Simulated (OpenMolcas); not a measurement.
**Co³⁺: multiconfigurational calculation**

Co³⁺, among 4 point charges of −1.5 e at 1.82 Å, square (D4h), whose field is part of the energies. Computed at this level: state-averaged SS-CASPT2, IPEA shift 0.25, imaginary shift 0.1 hartree, closed shells 3s 3p correlated, active space 6 electrons in the shell 3d, basis ANO-RCC-VDZP, DKH2 scalar Hamiltonian, spin-orbit coupling by RASSI with atomic mean-field integrals (OpenMolcas).

**The input**
```
&GATEWAY
Coord
1

Co 0.0 0.0 0.0
Basis=ANO-RCC-VDZP
Group=XYZ
NoMove
AngMom=0.0 0.0 0.0
AMFI
XField
2 Angstrom 0
1.820000 0.000000 0.000000 -1.500000
0.000000 1.820000 0.000000 -1.500000
&SEWARD
&RASSCF
FileOrb=start.orb
Symmetry=1
Spin=5
nActEl=6 0 0
Inactive=3 6
Ras2=5 0
CIRoot=5 5 1
SDav=5
CIMx=300
Iter=120 100
PrWF=0.3
OrbListing=Nothing
MaxOrb=0
>>> COPY $Project.JobIph JOB001
&RASSCF
FileOrb=start.orb
Symmetry=1
Spin=3
nActEl=6 0 0
Inactive=3 6
Ras2=5 0
CIRoot=45 45 1
SDav=45
CIMx=300
Iter=120 100
PrWF=0.3
OrbListing=Nothing
MaxOrb=0
>>> COPY $Project.JobIph JOB002
&RASSCF
FileOrb=start.orb
Symmetry=1
Spin=1
nActEl=6 0 0
Inactive=3 6
Ras2=5 0
CIRoot=50 50 1
SDav=50
CIMx=300
Iter=120 100
PrWF=0.3
OrbListing=Nothing
MaxOrb=0
>>> COPY $Project.JobIph JOB003
&RASSI
NrOfJobIphs=3 5 45 50
1 2 3 4 5
1 2 3 4 5 6 7 8 9 10 11 12 13 14 15 16 17 18 19 20 21 22 23 24 25 26 27
28 29 30 31 32 33 34 35 36 37 38 39 40 41 42 43 44 45
1 2 3 4 5 6 7 8 9 10 11 12 13 14 15 16 17 18 19 20 21 22 23 24 25 26 27
28 29 30 31 32 33 34 35 36 37 38 39 40 41 42 43 44 45 46 47 48 49 50
IphNames
JOB001
JOB002
JOB003
EJob
SpinOrbit
DIPRint=1.0
SOCoupling=1000.0
Subsets=2
Property=9
'ANGMOM' 1 'ANGMOM' 2 'ANGMOM' 3 'MLTPL  1' 1 'MLTPL  1' 2 'MLTPL  1' 3
'AMFI' 1 'AMFI' 2 'AMFI' 3
SOProperty=3
'ANGMOM' 1 'ANGMOM' 2 'ANGMOM' 3
>>> COPY JOB001 $Project.JobIph
&CASPT2
Multistate=5 1 2 3 4 5
NoMult
Frozen=2 3
IPEA=0.25
Imaginary=0.1
MaxIter=60
WThr=0.0 0.3 0.05
PrWF=0.5
NoMix
>>> COPY JOB002 $Project.JobIph
&CASPT2
Multistate=45 1 2 3 4 5 6 7 8 9 10 11 12 13 14 15 16 17 18 19 20 21 22
23 24 25 26 27 28 29 30 31 32 33 34 35 36 37 38 39 40 41 42 43 44 45
NoMult
Frozen=2 3
IPEA=0.25
Imaginary=0.1
MaxIter=60
WThr=0.0 0.3 0.05
PrWF=0.5
NoMix
>>> COPY JOB003 $Project.JobIph
&CASPT2
Multistate=50 1 2 3 4 5 6 7 8 9 10 11 12 13 14 15 16 17 18 19 20 21 22
23 24 25 26 27 28 29 30 31 32 33 34 35 36 37 38 39 40 41 42 43 44 45 46
47 48 49 50
NoMult
Frozen=2 3
IPEA=0.25
Imaginary=0.1
MaxIter=60
WThr=0.0 0.3 0.05
PrWF=0.5
NoMix
```

The file start.orb holds starting orbitals from an earlier step. A driver script formed the levels outside the program, from RASSI's spin-orbit matrix and the CASPT2 energies (for multi-state variants, the effective Hamiltonian), averaged over the components of each term or state. The log and the time are those of the CASPT2 step.

Hardware: 1 thread of Arm Neoverse V1, 24 GiB of memory available, shared host.

Launched with:
```bash
OMP_NUM_THREADS=1 MOLCAS_MEM=1689 MOLCAS_PROJECT=a pymolcas a.inp > a.log  # once for each step of the input, in one work folder
```

**The program's output (extracts)**
```
--- CASPT2 ---
Orbital specifications:
      -----------------------

      Symmetry species                           1   2
                                                ag  au
      Frozen orbitals                            2   3
      Inactive orbitals                          1   3
      Active orbitals                            5   0
      Secondary orbitals                         7  13
      Deleted orbitals                           0   0
      Number of basis functions                 15  19
Type of calculation                        SS-CASPT2
      Fock operator                              state-specific
      IPEA shift                                 0.25
      Real shift                                 0.00
      Imaginary shift                            0.10
      The input orbitals will be transformed to quasi-canonical
Reference energy:       -1395.1138970119
      E2 (Non-variational):      -0.3123593831
      Shift correction:          -0.0000870427
      E2 (Variational):          -0.3124464257
      Total energy:           -1395.4263434376
      Residual norm:              0.0000001914
      Reference weight:           0.95568
      Contributions to the CASPT2 correlation energy
      Active & Virtual Only:         -0.0958911918
      One Inactive Excited:          -0.1504735080
      Two Inactive Excited:          -0.0659946832
Reference energy:       -1395.1037595285
      E2 (Non-variational):      -0.3110089088
      Shift correction:          -0.0000866983
      E2 (Variational):          -0.3110956072
      Total energy:           -1395.4148551357
      Residual norm:              0.0000004406
      Reference weight:           0.95605
      Contributions to the CASPT2 correlation energy
      Active & Virtual Only:         -0.0949318526
      One Inactive Excited:          -0.1500750578
      Two Inactive Excited:          -0.0660019985
::    CASPT2 Root  1     Total energy:  -1395.42634344
::    CASPT2 Root  2     Total energy:  -1395.41485514
::    CASPT2 Root  3     Total energy:  -1395.41485514
::    CASPT2 Root  4     Total energy:  -1395.37859931
::    CASPT2 Root  5     Total energy:  -1395.35772372
--- CASPT2 ---
Orbital specifications:
      -----------------------

      Symmetry species                           1   2
                                                ag  au
      Frozen orbitals                            2   3
      Inactive orbitals                          1   3
      Active orbitals                            5   0
      Secondary orbitals                         7  13
      Deleted orbitals                           0   0
      Number of basis functions                 15  19
Type of calculation                        SS-CASPT2
      Fock operator                              state-specific
      IPEA shift                                 0.25
      Real shift                                 0.00
      Imaginary shift                            0.10
      The input orbitals will be transformed to quasi-canonical
Reference energy:       -1394.9947651807
      E2 (Non-variational):      -0.3166352167
      Shift correction:          -0.0000845940
      E2 (Variational):          -0.3167198107
      Total energy:           -1395.3114849914
      Residual norm:              0.0000004926
      Reference weight:           0.95575
      Contributions to the CASPT2 correlation energy
      Active & Virtual Only:         -0.0962201012
      One Inactive Excited:          -0.1555769843
      Two Inactive Excited:          -0.0648381312
Reference energy:       -1394.9939169663
      E2 (Non-variational):      -0.3170491159
      Shift correction:          -0.0000867417
      E2 (Variational):          -0.3171358576
      Total energy:           -1395.3110528239
      Residual norm:              0.0000006598
      Reference weight:           0.95552
      Contributions to the CASPT2 correlation energy
      Active & Virtual Only:         -0.0962599378
      One Inactive Excited:          -0.1564771082
      Two Inactive Excited:          -0.0643120700
::    CASPT2 Root  1     Total energy:  -1395.31148499
::    CASPT2 Root  2     Total energy:  -1395.31105282
::    CASPT2 Root  3     Total energy:  -1395.31105283
::    CASPT2 Root  4     Total energy:  -1395.30999462
::    CASPT2 Root  5     Total energy:  -1395.30571533
::    CASPT2 Root  6     Total energy:  -1395.30571533
::    CASPT2 Root  7     Total energy:  -1395.30453549
::    CASPT2 Root  8     Total energy:  -1395.30070445
::    CASPT2 Root  9     Total energy:  -1395.29511717
::    CASPT2 Root 10     Total energy:  -1395.29511717
::    CASPT2 Root 11     Total energy:  -1395.29412366
::    CASPT2 Root 12     Total energy:  -1395.29736574
::    CASPT2 Root 13     Total energy:  -1395.29597931
::    CASPT2 Root 14     Total energy:  -1395.29597931
::    CASPT2 Root 15     Total energy:  -1395.29689346
::    CASPT2 Root 16     Total energy:  -1395.28906753
::    CASPT2 Root 17     Total energy:  -1395.28906753
::    CASPT2 Root 18     Total energy:  -1395.28833303
::    CASPT2 Root 19     Total energy:  -1395.27675491
::    CASPT2 Root 20     Total energy:  -1395.27757813
::    CASPT2 Root 21     Total energy:  -1395.27757813
::    CASPT2 Root 22     Total energy:  -1395.27351487
::    CASPT2 Root 23     Total energy:  -1395.26009347
::    CASPT2 Root 24     Total energy:  -1395.26009347
::    CASPT2 Root 25     Total energy:  -1395.25658062
::    CASPT2 Root 26     Total energy:  -1395.24539906
::    CASPT2 Root 27     Total energy:  -1395.24372473
::    CASPT2 Root 28     Total energy:  -1395.24372473
::    CASPT2 Root 29     Total energy:  -1395.24184883
::    CASPT2 Root 30     Total energy:  -1395.23989629
--- CASPT2 ---
Orbital specifications:
      -----------------------

      Symmetry species                           1   2
                                                ag  au
      Frozen orbitals                            2   3
      Inactive orbitals                          1   3
      Active orbitals                            5   0
      Secondary orbitals                         7  13
      Deleted orbitals                           0   0
      Number of basis functions                 15  19
Type of calculation                        SS-CASPT2
      Fock operator                              state-specific
      IPEA shift                                 0.25
      Real shift                                 0.00
      Imaginary shift                            0.10
      The input orbitals will be transformed to quasi-canonical
Reference energy:       -1394.9421908716
      E2 (Non-variational):      -0.3190052956
      Shift correction:          -0.0000889839
      E2 (Variational):          -0.3190942795
      Total energy:           -1395.2612851510
      Residual norm:              0.0000004194
      Reference weight:           0.95462
      Contributions to the CASPT2 correlation energy
      Active & Virtual Only:         -0.0958512211
      One Inactive Excited:          -0.1639034205
      Two Inactive Excited:          -0.0592506540
Reference energy:       -1394.9415692973
      E2 (Non-variational):      -0.3194059147
      Shift correction:          -0.0000896284
      E2 (Variational):          -0.3194955431
      Total energy:           -1395.2610648404
      Residual norm:              0.0000004431
      Reference weight:           0.95442
      Contributions to the CASPT2 correlation energy
      Active & Virtual Only:         -0.0956946816
      One Inactive Excited:          -0.1653349419
      Two Inactive Excited:          -0.0583762912
::    CASPT2 Root  1     Total energy:  -1395.26128515
::    CASPT2 Root  2     Total energy:  -1395.26106484
::    CASPT2 Root  3     Total energy:  -1395.25405796
::    CASPT2 Root  4     Total energy:  -1395.25405796
::    CASPT2 Root  5     Total energy:  -1395.25164732
::    CASPT2 Root  6     Total energy:  -1395.24818617
::    CASPT2 Root  7     Total energy:  -1395.24818617
::    CASPT2 Root  8     Total energy:  -1395.24871959
::    CASPT2 Root  9     Total energy:  -1395.24424718
::    CASPT2 Root 10     Total energy:  -1395.23682104
::    CASPT2 Root 11     Total energy:  -1395.23807616
::    CASPT2 Root 12     Total energy:  -1395.23807615
::    CASPT2 Root 13     Total energy:  -1395.24078901
::    CASPT2 Root 14     Total energy:  -1395.23142813
::    CASPT2 Root 15     Total energy:  -1395.23142813
::    CASPT2 Root 16     Total energy:  -1395.23316062
::    CASPT2 Root 17     Total energy:  -1395.23075022
::    CASPT2 Root 18     Total energy:  -1395.22158902
::    CASPT2 Root 19     Total energy:  -1395.21426708
::    CASPT2 Root 20     Total energy:  -1395.21075906
::    CASPT2 Root 21     Total energy:  -1395.21075906
::    CASPT2 Root 22     Total energy:  -1395.20855832
::    CASPT2 Root 23     Total energy:  -1395.23384804
::    CASPT2 Root 24     Total energy:  -1395.21357011
::    CASPT2 Root 25     Total energy:  -1395.21750028
::    CASPT2 Root 26     Total energy:  -1395.19940266
::    CASPT2 Root 27     Total energy:  -1395.19940266
::    CASPT2 Root 28     Total energy:  -1395.19641861
::    CASPT2 Root 29     Total energy:  -1395.19641862
::    CASPT2 Root 30     Total energy:  -1395.16610764
```

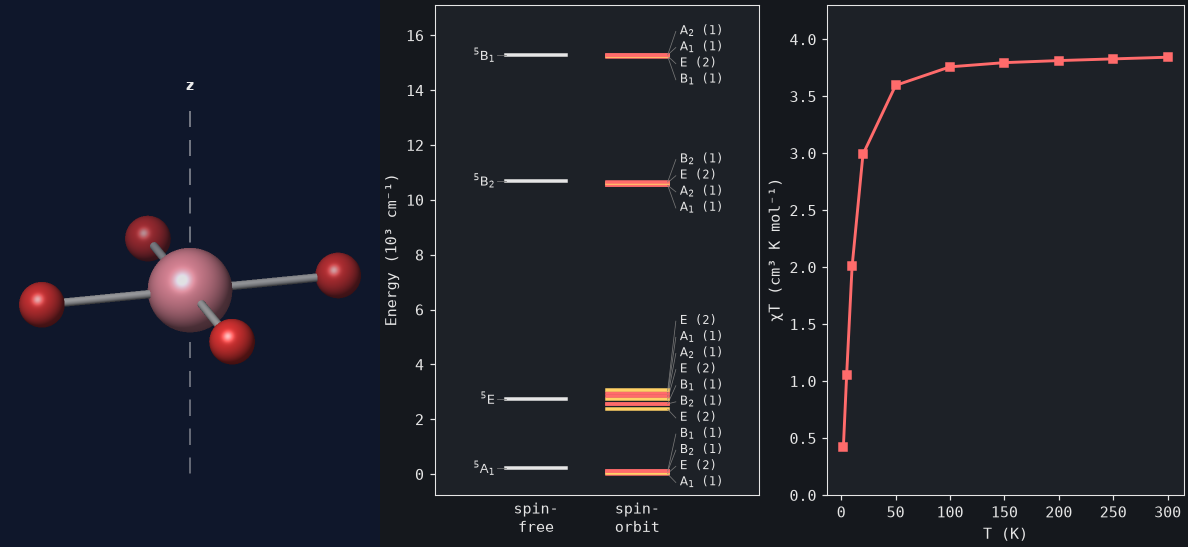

Co³⁺ (3d⁶) among 4 point charges of −1.5 e at 1.82 Å, arranged as: square (D4h), with its levels and susceptibility. Labels give the representation in O, Td, D4 or D3 as the site allows (double group for half-integer spin) where it could be assigned and, in brackets, the degeneracy; spin-free states, where drawn, share the zero of the spin-orbit levels. Powder susceptibility by Van Vleck's formula. The ground level is A₁, non-degenerate, 100 % from states of spin multiplicity 5. The next level lies at 27 cm⁻¹ (E). The lowest spin-free state is ⁵A₁, from the free-ion D term; of the same spin there follow at 2,520 cm⁻¹ (⁵E), 10,500 cm⁻¹ (⁵B₂) and 15,100 cm⁻¹ (⁵B₁) above it. χT is 0.422 cm³ K mol⁻¹ at 2 K and 3.84 at 300 K, an effective moment of 5.54 μB.

**Key numbers**

- outcome: converged
- energy of the lowest spin-free term: −1395.42634 hartree
- energy of the lowest spin-orbit level: −1395.42728 hartree
- CASPT2 correlation energy: −0.3124 hartree
- largest spread among components of a term: 0.0 cm⁻¹
- lowest reference weight: 0.947
- wall time: 6.8 s

**Remarks**

To bear in mind: point charges lack covalency, field too small at true ligand charges; small active space favours high spin, ground spin may be wrong.
